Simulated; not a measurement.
# HfWO6: what a guessed cell relaxes into, part 2 of 4

Where does this trial cell of HfWO6 go when cell and atoms are let free?

DFT PBE, scalar-relativistic, plane waves, PAW. Earlier steps stand in the parts before.

## 3. A loose first relaxation

input.yaml, as its differences from that of step 2:

```diff
@@ -35 +35,9 @@
   eigenvalues: true
+  populations: true
+magnetization:
+  spin_polarized: true
+relax:
+  adjacent_minimum: "off"
+  f_tol: 0.04
+  max_steps: 70
+  cell: { stress_tol: 0.4 }
```

The run is started by

```bash
dft run input.yaml --threads 1 --pin off --max-ram 2560MiB --backend cpu --events-out ev --progress --plain --runs-dir out
```

Output:

```text
Warning: RAYON_NUM_THREADS=1 ignored (pool sized by the plan → 1); use --threads N
band count auto-derived: 98 (N_el = 152.0; filled up to band 76; 92 by the electrons, moments and atoms)
[... 10 set-up lines as earlier in the session ...]
Crystal: 16 atoms, lattice volume = 418.349 Å³
Basis set: ecut = 420 eV, 8211 PW (Γ), exchange–correlation on 90×90×160 points (8 copies of the dense FFT grid, shifted against one another)
Bands: 98, of which v1, the nominal top of the filled ones, is band 76 counted from 1 (75 counted from 0)
[... 2 set-up lines as earlier in the session ...]
k-points: 6 of 18
[... 7 set-up lines as earlier in the session ...]
Initial density: superposition of atomic densities (chi_scale 0.1, normalization cell, long waves kept (reshape's long-wave potential 0.19 eV rms))
[... 2 set-up lines as earlier in the session ...]
SCF iter   1: F=—  HF=-59035.306857 eV  |F-HF|=—  |Δ(HF+E_count)|=         —  Δρ=7.61e-2 (↑7.61e-2 ↓7.61e-2)  dr2=3.35e2  dr2_m=0.00e0  M=0.000 μB ∫|m|=0.000 μB  β_m=0.30  ethr=3.10e-3  ⟨swp⟩=6.2  Hψ=2373  notcnv=0  defer=12
preconditioner: auto → none  [metal: Δε(μ)=0.031 eV  Ē_g=11.927 eV  σ=0.100 eV  W_gap=0.17  n_scr=86 (ndim 8)  ℏωp=19.9 eV  f_vac=0.321  D(μ)=22.64/eV (n_scr^D=220)  sad-step TF]
SCF iter   2: F=—  HF=-59006.668094 eV  |F-HF|=—  |Δ(HF+E_count)|=    2.86e1  Δρ=3.24e-2 (↑3.24e-2 ↓3.24e-2)  dr2=5.12e1  dr2_m=0.00e0  M=0.000 μB ∫|m|=0.000 μB  β_m=0.32  ethr=3.10e-3  ⟨swp⟩=3.2  Hψ=1261  notcnv=0  defer=51
SCF iter   3: F=—  HF=-59018.294141 eV  |F-HF|=—  |Δ(HF+E_count)|=    1.16e1  Δρ=8.78e-2 (↑8.78e-2 ↓8.78e-2)  dr2=2.60e2  dr2_m=0.00e0  M=0.000 μB ∫|m|=0.000 μB  β_m=0.22  ethr=3.10e-3  ⟨swp⟩=3.8  Hψ=1486  notcnv=0  defer=64  recentre
SCF iter   4: F=—  HF=-58999.771187 eV  |F-HF|=—  |Δ(HF+E_count)|=    1.85e1  Δρ=1.45e-2 (↑1.45e-2 ↓1.45e-2)  dr2=8.43e0  dr2_m=0.00e0  M=0.000 μB ∫|m|=0.000 μB  β_m=0.26  ethr=3.10e-3  ⟨swp⟩=3.0  Hψ=1261  notcnv=0  defer=42
SCF iter   5: F=—  HF=-58998.995212 eV  |F-HF|=—  |Δ(HF+E_count)|=   7.76e-1  Δρ=7.95e-3 (↑7.95e-3 ↓7.95e-3)  dr2=1.74e0  dr2_m=0.00e0  M=0.000 μB ∫|m|=0.000 μB  β_m=0.51  ethr=3.10e-3  ⟨swp⟩=2.0  Hψ=1014  notcnv=0  defer=84
SCF iter   6: F=—  HF=-58999.152030 eV  |F-HF|=—  |Δ(HF+E_count)|=   1.57e-1  Δρ=5.26e-3 (↑5.26e-3 ↓5.26e-3)  dr2=1.09e0  dr2_m=0.00e0  M=0.000 μB ∫|m|=0.000 μB  β_m=0.53  ethr=1.15e-3  ⟨swp⟩=2.0  Hψ=996  notcnv=0  defer=84
SCF iter   7: F=—  HF=-58987.771681 eV  |F-HF|=—  |Δ(HF+E_count)|=    1.14e1  Δρ=6.90e-2 (↑6.36e-2 ↓6.90e-2)  dr2=2.60e1  dr2_m=1.42e1  M=16.000 μB ∫|m|=16.000 μB  ethr=7.17e-4  ⟨swp⟩=1.0  Hψ=678  notcnv=0  defer=84
Mixer restart at iter 7: flushing history
SCF iter   8: F=—  HF=-58996.266365 eV  |F-HF|=—  |Δ(HF+E_count)|=         —  Δρ=2.33e-2 (↑2.04e-2 ↓2.33e-2)  dr2=2.61e0  dr2_m=1.54e0  M=8.970 μB ∫|m|=9.865 μB  β_m=0.53  ethr=7.17e-4  ⟨swp⟩=4.5  Hψ=2939  notcnv=0  defer=86
SCF iter   9: F=—  HF=-59004.004943 eV  |F-HF|=—  |Δ(HF+E_count)|=    7.74e0  Δρ=4.47e-2 (↑4.47e-2 ↓4.27e-2)  dr2=4.50e1  dr2_m=2.99e0  M=4.000 μB ∫|m|=5.472 μB  β_m=0.22  ethr=7.17e-4  ⟨swp⟩=3.5  Hψ=3001  notcnv=0  defer=112  recentre
SCF iter  10: F=—  HF=-58997.065540 eV  |F-HF|=—  |Δ(HF+E_count)|=    6.94e0  Δρ=2.11e-2 (↑1.95e-2 ↓2.11e-2)  dr2=3.58e0  dr2_m=1.22e0  M=8.111 μB ∫|m|=8.984 μB  β_m=0.04  ethr=7.17e-4  ⟨swp⟩=3.0  Hψ=3044  notcnv=0  defer=156
SCF iter  11: F=—  HF=-58997.437211 eV  |F-HF|=—  |Δ(HF+E_count)|=   3.72e-1  Δρ=2.88e-2 (↑2.88e-2 ↓2.80e-2)  dr2=1.11e0  dr2_m=2.98e0  M=4.396 μB ∫|m|=5.655 μB  β_m=0.21  ethr=7.17e-4  ⟨swp⟩=2.0  Hψ=1441  notcnv=0  defer=156
SCF iter  12: F=—  HF=-58998.730697 eV  |F-HF|=—  |Δ(HF+E_count)|=    1.29e0  Δρ=2.77e-2 (↑2.77e-2 ↓2.55e-2)  dr2=5.82e0  dr2_m=2.09e0  M=4.000 μB ∫|m|=5.390 μB  β_m=0.45  ethr=7.17e-4  ⟨swp⟩=2.4  Hψ=1479  notcnv=0  defer=136
SCF iter  13: F=—  HF=-58999.453785 eV  |F-HF|=—  |Δ(HF+E_count)|=   7.23e-1  Δρ=2.90e-2 (↑2.90e-2 ↓2.48e-2)  dr2=9.88e0  dr2_m=1.80e0  M=4.000 μB ∫|m|=5.587 μB  β_m=0.72  ethr=7.17e-4  ⟨swp⟩=2.4  Hψ=1447  notcnv=0  defer=147
SCF iter  14: F=—  HF=-58999.354825 eV  |F-HF|=—  |Δ(HF+E_count)|=   9.90e-2  Δρ=3.16e-2 (↑3.16e-2 ↓2.94e-2)  dr2=1.13e1  dr2_m=2.32e0  M=4.000 μB ∫|m|=5.737 μB  β_m=0.76  ethr=7.17e-4  ⟨swp⟩=1.0  Hψ=1057  notcnv=0  defer=147
SCF iter  15: F=—  HF=-58999.199726 eV  |F-HF|=—  |Δ(HF+E_count)|=   1.55e-1  Δρ=2.54e-2 (↑2.54e-2 ↓2.36e-2)  dr2=6.52e0  dr2_m=1.57e0  M=4.000 μB ∫|m|=5.800 μB  β_m=0.22  ethr=7.17e-4  ⟨swp⟩=2.0  Hψ=1501  notcnv=0  defer=147
SCF iter  16: F=—  HF=-58999.320697 eV  |F-HF|=—  |Δ(HF+E_count)|=   1.21e-1  Δρ=2.17e-2 (↑2.17e-2 ↓1.94e-2)  dr2=4.59e0  dr2_m=1.09e0  M=4.000 μB ∫|m|=5.915 μB  β_m=0.94  ethr=7.17e-4  ⟨swp⟩=1.5  Hψ=1199  notcnv=0  defer=147
SCF iter  17: F=—  HF=-58999.488427 eV  |F-HF|=—  |Δ(HF+E_count)|=   1.68e-1  Δρ=1.02e-2 (↑1.02e-2 ↓8.63e-3)  dr2=8.13e-1  dr2_m=2.53e-1  M=4.000 μB ∫|m|=6.348 μB  β_m=0.97  ethr=7.17e-4  ⟨swp⟩=2.1  Hψ=1524  notcnv=0  defer=148
SCF iter  18: F=—  HF=-58999.631288 eV  |F-HF|=—  |Δ(HF+E_count)|=   1.43e-1  Δρ=2.80e-3 (↑1.02e-3 ↓2.80e-3)  dr2=5.72e-2  dr2_m=1.03e-2  M=4.000 μB ∫|m|=7.246 μB  β_m=0.98  ethr=5.35e-4  ⟨swp⟩=2.0  Hψ=1870  notcnv=0  defer=148
SCF iter  19: F=—  HF=-58999.639360 eV  |F-HF|=—  |Δ(HF+E_count)|=   8.07e-3  Δρ=1.07e-3 (↑1.07e-3 ↓6.51e-4)  dr2=1.20e-2  dr2_m=5.38e-4  M=4.000 μB ∫|m|=7.462 μB  β_m=0.78  ethr=3.76e-5  ⟨swp⟩=2.2  Hψ=1972  notcnv=0  defer=168
SCF iter  20: F=—  HF=-58999.635578 eV  |F-HF|=—  |Δ(HF+E_count)|=   3.78e-3  Δρ=1.10e-3 (↑8.57e-4 ↓1.10e-3)  dr2=1.53e-2  dr2_m=3.00e-4  M=4.000 μB ∫|m|=7.655 μB  β_m=0.59  ethr=7.92e-6  ⟨swp⟩=2.0  Hψ=1900  notcnv=0  defer=168
SCF iter  21: F=—  HF=-58999.632924 eV  |F-HF|=—  |Δ(HF+E_count)|=   2.65e-3  Δρ=4.27e-4 (↑1.57e-4 ↓4.27e-4)  dr2=1.02e-3  dr2_m=2.44e-4  M=4.000 μB ∫|m|=7.647 μB  β_m=0.57  ethr=7.92e-6  ⟨swp⟩=2.7  Hψ=1842  notcnv=0  defer=168
SCF iter  22: F=—  HF=-58999.632914 eV  |F-HF|=—  |Δ(HF+E_count)|=   1.01e-5  Δρ=1.85e-4 (↑8.65e-5 ↓1.85e-4)  dr2=7.86e-5  dr2_m=6.03e-5  M=4.000 μB ∫|m|=7.605 μB  β_m=0.79  ethr=6.74e-7  ⟨swp⟩=2.0  Hψ=1546  notcnv=0  defer=168
SCF iter  23: F=—  HF=-58999.632782 eV  |F-HF|=—  |Δ(HF+E_count)|=   1.31e-4  Δρ=9.77e-5 (↑4.23e-5 ↓9.77e-5)  dr2=1.75e-5  dr2_m=1.82e-5  M=4.000 μB ∫|m|=7.603 μB  β_m=0.89  ethr=5.17e-8  ⟨swp⟩=2.2  Hψ=1928  notcnv=0  defer=168
SCF iter  24: F=—  HF=-58999.632838 eV  |F-HF|=—  |Δ(HF+E_count)|=   5.59e-5  Δρ=1.03e-4 (↑5.93e-5 ↓1.03e-4)  dr2=3.14e-4  dr2_m=3.47e-6  M=4.000 μB ∫|m|=7.616 μB  β_m=0.56  ethr=1.15e-8  ⟨swp⟩=2.0  Hψ=1898  notcnv=0  defer=168  recentre
SCF iter  25: F=—  HF=-58999.632801 eV  |F-HF|=—  |Δ(HF+E_count)|=   3.67e-5  Δρ=6.48e-5 (↑2.06e-5 ↓6.48e-5)  dr2=1.64e-5  dr2_m=6.52e-6  M=4.000 μB ∫|m|=7.611 μB  β_m=0.48  ethr=1.15e-8  ⟨swp⟩=2.0  Hψ=1898  notcnv=0  defer=168
SCF iter  26: F=—  HF=-58999.632809 eV  |F-HF|=—  |Δ(HF+E_count)|=   7.66e-6  Δρ=1.80e-5 (↑5.88e-6 ↓1.80e-5)  dr2=1.28e-6  dr2_m=5.05e-7  M=4.000 μB ∫|m|=7.617 μB  β_m=0.59  ethr=1.08e-8  ⟨swp⟩=2.4  Hψ=1806  notcnv=0  defer=168
iter 27 did not close the SCF: its close was put off for a magnetic moment that had not settled (scf_convergence_deferred on its scf_iter line)
SCF iter  27: F=-58999.632810 eV  HF=-58999.632810 eV  |F-HF|=1.28e-8  |Δ(HF+E_count)|=   6.38e-7  Δρ=2.70e-6 (↑1.33e-6 ↓2.70e-6)  dr2=2.55e-8  dr2_m=1.37e-8  M=4.000 μB ∫|m|=7.619 μB  β_m=0.74  ethr=6.58e-11  ⟨swp⟩=9.8  Hψ=5677  notcnv=0
SCF iter  28: F=-58999.632810 eV  HF=-58999.632810 eV  |F-HF|=2.69e-10  |Δ(HF+E_count)|=   1.81e-8  Δρ=4.67e-7 (↑3.00e-7 ↓4.67e-7)  dr2=6.62e-10  dr2_m=4.57e-10  M=4.000 μB ∫|m|=7.619 μB  ethr=1.68e-11  ⟨swp⟩=1.8  Hψ=3114  notcnv=0
SCF 1 converged in 28 iterations: F = -58999.632810 eV  dr2 = 6.62e-10
relax step   1: F+E_penalty+E_count = -58999.63280969 eV  Δ(F+E_penalty+E_count) = +0.000e0 eV  max|allowed force component| = 1.160e0 eV/Å  Δτ_max = 0.0000 Å  P = -27.183 GPa  Ω = 418.349 Å³  (28 SCF iters, dr2 threshold 1.00e-7 eV, accepted)
[... from here on, the SCF cycles and remarks between the steps are left out ...]
relax step   2: F+E_penalty+E_count = -59009.09168582 eV  Δ(F+E_penalty+E_count) = -9.459e0 eV  max|allowed force component| = 1.223e0 eV/Å  Δτ_max = 0.0421 Å  P = -27.827 GPa  Ω = 370.693 Å³  energy of the carried Pulay correction = +1.146e-1 eV  (10 SCF iters, dr2 threshold 1.60e-6 eV, accepted)
relax step   3: F+E_penalty+E_count = -59017.58026627 eV  Δ(F+E_penalty+E_count) = -8.489e0 eV  max|allowed force component| = 7.321e-1 eV/Å  Δτ_max = 0.0553 Å  P = -24.345 GPa  Ω = 326.802 Å³  energy of the carried Pulay correction = +2.331e-1 eV  (11 SCF iters, dr2 threshold 1.60e-6 eV, accepted)
relax step   4: F+E_penalty+E_count = -59022.98540331 eV  Δ(F+E_penalty+E_count) = -5.405e0 eV  max|allowed force component| = 3.860e-1 eV/Å  Δτ_max = 0.0177 Å  P = -15.140 GPa  Ω = 287.382 Å³  energy of the carried Pulay correction = +3.522e-1 eV  (10 SCF iters, dr2 threshold 1.60e-6 eV, accepted)
relax step   5: F+E_penalty+E_count = -59025.14678140 eV  Δ(F+E_penalty+E_count) = -2.161e0 eV  max|allowed force component| = 4.893e-1 eV/Å  Δτ_max = 0.0612 Å  P = -1.031 GPa  Ω = 252.617 Å³  energy of the carried Pulay correction = +4.688e-1 eV  (12 SCF iters, dr2 threshold 1.60e-6 eV, accepted)
relax step   6: F+E_penalty+E_count = -59025.21143646 eV  Δ(F+E_penalty+E_count) = -6.466e-2 eV  max|allowed force component| = 3.757e-1 eV/Å  Δτ_max = 0.0296 Å  P = +1.040 GPa  Ω = 252.142 Å³  energy of the carried Pulay correction = +4.704e-1 eV  (10 SCF iters, dr2 threshold 1.60e-6 eV, accepted)
relax step   7: F+E_penalty+E_count = -59025.24376406 eV  Δ(F+E_penalty+E_count) = -3.233e-2 eV  max|allowed force component| = 2.068e-2 eV/Å  Δτ_max = 0.0142 Å  P = -0.065 GPa  Ω = 252.913 Å³  energy of the carried Pulay correction = +4.677e-1 eV  (8 SCF iters, dr2 threshold 1.60e-6 eV, accepted)
relax step   8: F+E_penalty+E_count = -59025.16401633 eV  Δ(F+E_penalty+E_count) = +7.975e-2 eV  max|allowed force component| = 2.160e-2 eV/Å  Δτ_max = 0.0000 Å  P = -0.617 GPa  Ω = 252.913 Å³  stress off target by 6.48e-1 GPa  SCF on the basis re-selected at this cell (its energy is not comparable with the rows above)  (8 SCF iters)
relax step   9: F+E_penalty+E_count = -59025.17047147 eV  Δ(F+E_penalty+E_count) = -6.455e-3 eV  max|allowed force component| = 2.028e-2 eV/Å  Δτ_max = 0.0062 Å  P = +0.255 GPa  Ω = 251.622 Å³  energy of the carried Pulay correction = +4.860e-3 eV  (7 SCF iters, dr2 threshold 1.05e-6 eV, accepted)
relax step  10: F+E_penalty+E_count = -59025.16682114 eV  Δ(F+E_penalty+E_count) = +3.650e-3 eV  max|allowed force component| = 2.026e-2 eV/Å  Δτ_max = 0.0000 Å  P = +0.227 GPa  Ω = 251.622 Å³  stress off target by 2.41e-1 GPa  SCF on the basis re-selected at this cell (its energy is not comparable with the rows above)  (5 SCF iters)
basis re-selected at this cell: Δ(F+E_penalty+E_count) = +3.650e-3 eV, ΔP = -0.027 GPa vs the last step (what re-selecting the basis moved, of the pressure what is left beyond the Pulay correction that the steps carried, after the strain that the cell walked since its last selection, with what the two solves' SCF thresholds leave and, on support functions, any second-order correction that the steps lacked; it is no measure of the basis error at this ecutwfc). This SCF's stress stands 2.41e-1 GPa from its target on what of the cell is left free (relax.cell.stress_tol is 4.00e-1 GPa) and its largest allowed force component is 2.03e-2 eV/Å (relax.f_tol is 4.00e-2 eV/Å): within both
SCF converged after 5 iterations
Magnetization: 3.9033 μB (77.9516 up, 74.0484 down)
Absolute magnetization: 4.6607 μB (∫|ρ↑−ρ↓|, with the PAW one-centre terms)
Spin contamination: 0.0303 ħ² per cell (⟨S²⟩ above its minimum at these occupations)
Per-site moments (μB) at R_I (Å): [(-0.0181725916335296, 0.8527481497190403), (-0.018172591633529862, 0.8527481497190403), (-0.06346210480141351, 0.7883450948005589), (-0.06346210480141351, 0.7883450948005594), (0.31217886684601415, 0.7883450948005591), (0.3121788668460143, 0.7883450948005589), (0.31217886684601454, 0.7883450948005594), (0.3121788668460142, 0.7883450948005595), (0.31217886684601387, 0.7883450948005594), (0.3121788668460143, 0.7883450948005598), (0.3121788668460143, 0.7883450948005594), (0.3121788668460145, 0.7883450948005594), (0.3121788668460145, 0.7883450948005596), (0.31217886684601426, 0.7883450948005594), (0.31217886684601387, 0.7883450948005594), (0.31217886684601415, 0.7883450948005596)]
Free energy (F): -59025.166821 eV
Harris-Foulkes:  -59025.166821 eV  (|F-HF|=7.13e-10)
Internal energy: -59025.126930 eV  (E = F + TS)
E sigma→0 (E₀):  -59025.146876 eV
Entropy (-TS):   -0.039891 eV (-2.493 meV/atom)
Fermi energy:    5.099568 eV
--- Per-component energies (eV) ---
  E_band       = -1432.307311
  E_kinetic    = 3809.045398
  E_local      = -24156.192470  (includes V_loc(G=0)·N_el)
  E_nonlocal   = -1912.719999
  E_hartree    = 10383.416508
  E_xc         = -2003.403656
  E_vxc        = -2117.460428  (∫ρ·V_xc dr)
  E_paw        = -32870.688340  (= ΣΔE_a)
  E_vpaw       = 2178.159768  (= ΣTr[D̂ρ^β])
  E_aug_tail   = 0.028847  (compensation charges beyond the density's cutoff)
  E_ewald      = -12274.613218
  E_smearing   = -0.039891  (= −TS)
  E_closure    = 0.000000  (closes the sum)
  Σ components = -59025.166821   (vs F -59025.166821, Δ=0.00e0)
--- Forces (eV/Å), atoms counted from 1 ---
  atom   1  Hf     0.00000000    -0.00000000     0.00000000
  atom   2  Hf     0.00000000     0.00000000     0.00000000
  atom   3  W     -0.00000000    -0.00000000    -0.00000000
  atom   4  W      0.00000000    -0.00000000     0.00000000
  atom   5  O      0.01039559     0.00600190     0.02025807
  atom   6  O     -0.01039559     0.00600190     0.02025807
  atom   7  O      0.00000000    -0.01200380     0.02025807
  atom   8  O      0.01039559     0.00600190    -0.02025807
  atom   9  O     -0.01039559     0.00600190    -0.02025807
  atom  10  O     -0.00000000    -0.01200380    -0.02025807
  atom  11  O      0.00000000     0.01200380    -0.02025807
  atom  12  O      0.01039559    -0.00600190    -0.02025807
  atom  13  O     -0.01039559    -0.00600190    -0.02025807
  atom  14  O     -0.00000000     0.01200380     0.02025807
  atom  15  O      0.01039559    -0.00600190     0.02025807
  atom  16  O     -0.01039559    -0.00600190     0.02025807
  max |Σ_I F_I| component: 1.39e-17 eV/Å
--- Stress (GPa, compression-positive) ---
        0.241175       0.000000       0.000000
        0.000000       0.241175       0.000000
        0.000000      -0.000000       0.199602
  P = ⅓ Tr σ = 0.2273 GPa (2.273 kbar)
--- Band table (eV; the first three rows and the last of 12) ---
  k-point 0 ↑: bands = ["-69.2235", "-69.2235", "-55.1361", "-55.1361", "-33.4646", "-33.4646", "-33.4643", "-33.4643", "-33.4373", "-33.4356", "-23.9834", "-23.9834", "-23.9821", "-23.9821", "-23.9265", "-23.9231", "-12.9099", "-12.1483", "-11.9759", "-11.9759", "-11.9540", "-11.9540", "-11.9165", "-11.3122", "-11.3122", "-11.2925", "-11.2925", "-10.9730", "-5.0346", "-5.0234", "-5.0232", "-5.0192", "-5.0142", "-5.0142", "-4.9936", "-4.9926", "-4.9926", "-4.9916", "-4.9916", "-4.9868", "-4.9868", "-4.9826", "-0.3997", "-0.1688", "-0.1688", "-0.0142", "-0.0142", "0.1234", "0.8684", "0.8684", "1.0627", "1.2466", "1.3694", "1.3694", "1.7186", "1.7718", "1.7718", "1.9768", "2.0042", "2.0042", "2.6350", "2.7240", "2.7240", "3.8315", "3.8315", "4.0345", "4.0345", "4.0525", "4.0525", "4.0687", "4.2647", "4.2647", "4.3613", "4.4819", "4.6556", "4.9884", "4.9884", "4.9890", "7.5901", "8.0004", "8.0004", "8.8199", "8.8199", "8.9273", "10.8525", "10.9848", "12.0158", "12.0158", "12.0325", "12.0325", "12.2865", "12.2865", "12.3024", "12.7417", "13.9280", "14.3152", "14.3152", "14.8304"]
[... 3 lines left out ...]
--- Relaxed structure (8 steps of the walk, 8 accepted, 2 SCFs on fresh bases) ---
  F+E_penalty+E_count = -59025.16682114 eV   max|allowed force component| = 2.026e-2 eV/Å   (the final SCF, on the basis selected at the relaxed cell)
  cell:  # Å, volume = 251.6224 Å³
    - [5.571621416649757, -8.73551965216059e-34, 4.003672906693029e-17]
    - [-2.7858107083248784, 4.825165687088131, -2.0018364533465144e-17]
    - [7.515871787636414e-17, -1.3654663815361054e-49, 9.359561722724614]
  atoms:
    - { symbol: Hf, position: [0.6666666666666665, 0.3333333333333333, 0.7500000000000001] }
    - { symbol: Hf, position: [0.3333333333333333, 0.6666666666666666, 0.25] }
    - { symbol: W, position: [3.587133098525001e-19, 2.657159451827699e-19, 9.08016427980447e-20] }
    - { symbol: W, position: [3.587133098525004e-19, 2.6571594518277007e-19, 0.5] }
    - { symbol: O, position: [0.324549088690208, 0.162274544345104, 0.882955451358048] }
    - { symbol: O, position: [0.837725455654896, 0.162274544345104, 0.882955451358048] }
    - { symbol: O, position: [0.8377254556548959, 0.6754509113097918, 0.882955451358048] }
    - { symbol: O, position: [0.324549088690208, 0.162274544345104, 0.6170445486419522] }
    - { symbol: O, position: [0.837725455654896, 0.162274544345104, 0.6170445486419522] }
    - { symbol: O, position: [0.8377254556548959, 0.6754509113097918, 0.6170445486419522] }
    - { symbol: O, position: [0.162274544345104, 0.324549088690208, 0.11704454864195218] }
    - { symbol: O, position: [0.16227454434510397, 0.837725455654896, 0.11704454864195218] }
    - { symbol: O, position: [0.675450911309792, 0.837725455654896, 0.11704454864195218] }
    - { symbol: O, position: [0.162274544345104, 0.324549088690208, 0.3829554513580478] }
    - { symbol: O, position: [0.16227454434510397, 0.837725455654896, 0.3829554513580478] }
    - { symbol: O, position: [0.675450911309792, 0.837725455654896, 0.3829554513580478] }
--- Löwdin populations: 16 sites ---
  site symbol       q [e]    m [muB]
     0     Hf     24.4675    -0.0788
     1     Hf     24.4675    -0.0788
     2      W     12.1136    -0.1698
     3      W     12.1136    -0.1698
     4      O      6.5265     0.3687
     5      O      6.5265     0.3687
     6      O      6.5265     0.3687
     7      O      6.5265     0.3687
     8      O      6.5265     0.3687
     9      O      6.5265     0.3687
    10      O      6.5265     0.3687
    11      O      6.5265     0.3687
    12      O      6.5265     0.3687
    13      O      6.5265     0.3687
    14      O      6.5265     0.3687
    15      O      6.5265     0.3687
  spilling = 0.003421 (of n_electrons = 152.000000)
```

Wall time 6 min (1 thread of Arm Neoverse V2, shared host); peak memory 1 GiB.

The steps of the relaxation:

```csv
step,E - E(step 1) (eV/cell),largest force component (eV/Å),pressure (GPa),volume (Å³)
1,0.0000,1.1599,-27.18,418.35
2,-9.4589,1.2227,-27.83,370.69
3,-17.9475,0.7321,-24.34,326.80
4,-23.3526,0.3860,-15.14,287.38
5,-25.5140,0.4893,-1.03,252.62
6,-25.5786,0.3757,1.04,252.14
7,-25.6110,0.0207,-0.07,252.91
8,-25.5312,0.0216,-0.62,252.91
9,-25.5377,0.0203,0.25,251.62
10,-25.5340,0.0203,0.23,251.62
```

Step 1 is the start. Steps 8, 10 each repeat the geometry before them on a plane-wave basis chosen anew, so the energy can jump there without any move.

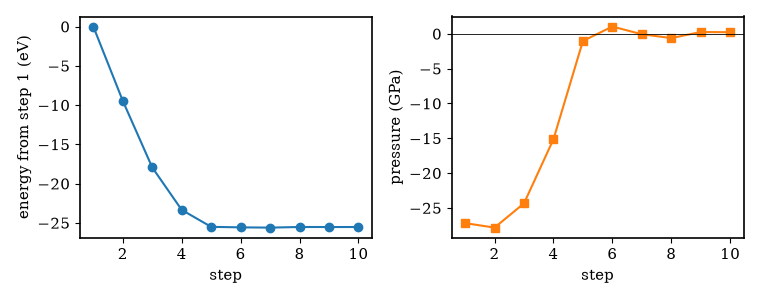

Energy and pressure along the relaxation.

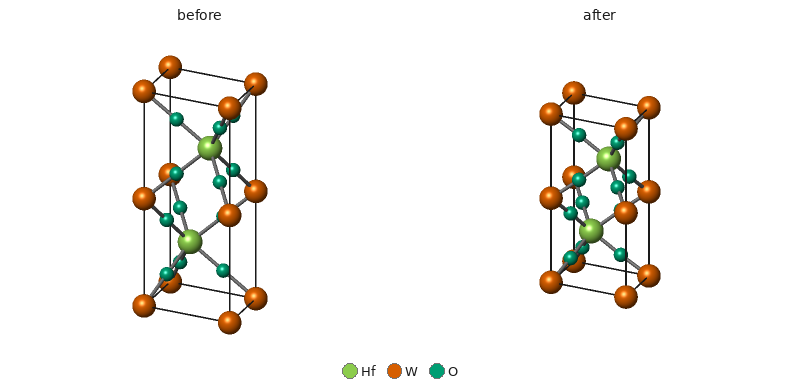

Before and after, at one scale.

|  | before | after | change |
| --- | --- | --- | --- |
| a (Å) | 6.361 | 5.572 | -12.4 % |
| b (Å) | 6.361 | 5.572 | -12.4 % |
| c (Å) | 11.940 | 9.360 | -21.6 % |
| volume (Å³/atom) | 26.15 | 15.73 | -39.9 % |
| shortest distance (Å) | 2.337 | 1.911 | -18.2 % |
| space group (0.01 Å) | P6_3/mmc | P6_3/mmc | same |

The run keeps the 24 symmetry operations of the start, so it could not have lowered the symmetry.

Site by site:

```
atom  moment in the atom's sphere (μB)  Löwdin electrons
 Hf1                             -0.02             24.47
 Hf2                             -0.02             24.47
  W3                             -0.06             12.11
  W4                             -0.06             12.11
  O5                              0.31              6.53
  O6                              0.31              6.53
  O7                              0.31              6.53
  O8                              0.31              6.53
  O9                              0.31              6.53
 O10                              0.31              6.53
 O11                              0.31              6.53
 O12                              0.31              6.53
 O13                              0.31              6.53
 O14                              0.31              6.53
 O15                              0.31              6.53
 O16                              0.31              6.53
```

The Löwdin counts miss 0.52 of the 152 electrons, which the atomic orbitals do not span, so they are no charges.

[end of part 2 of 4]
